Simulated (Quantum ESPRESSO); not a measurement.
# The S K absorption edge of CdS

Hawleyite (CdS) (space group F4̄3m, No. 216), a = 5.833 Å. Nearest to the absorbing atom are four Cd at 2.53 Å. Quantum ESPRESSO's XSpectra gave the spectrum, with PBE and dipole transitions into the empty bands. One of the 8 atoms of the repeated cell carries a full core hole. Each line is drawn as a Lorentzian of 0.4 eV half width that widens to 1.75 eV at 25 eV.

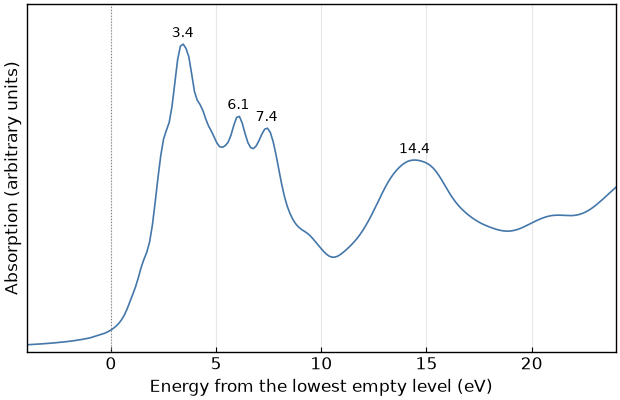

The curve maps the empty p states around the S atom, as the electron comes from a 1s level. The strongest maximum lies 3.4 eV above the lowest empty level; further maxima stand at 6.1 eV, 7.4 eV and 14.4 eV (77 %, 73 % and 62 % of its height). With holes 5.8 Å apart the shape may not be converged with the size of the cell.

Unless a measurement is named, the values are calculated.

What the underlying runs cost (PBE, CdS, cutoff 44 Ry), all on 4 MPI ranks of Arm Neoverse V2, shared host:

| program | run | atoms | k-mesh | core hole | wall time |
| --- | --- | --- | --- | --- | --- |
| Quantum ESPRESSO's pw.x | SCF | 2 | 8×8×8 | – | 7 s |
| Quantum ESPRESSO's pw.x | SCF | 8 | 3×3×3 | FCH | 28 s |
| Quantum ESPRESSO's xspectra.x | absorption spectrum | 8 | 4×4×4 | FCH | 29 s |

Each time is that of one step. Some steps read the files of earlier runs, which need not all be listed here.

[This study's Quantum ESPRESSO runs used version 7.5.]
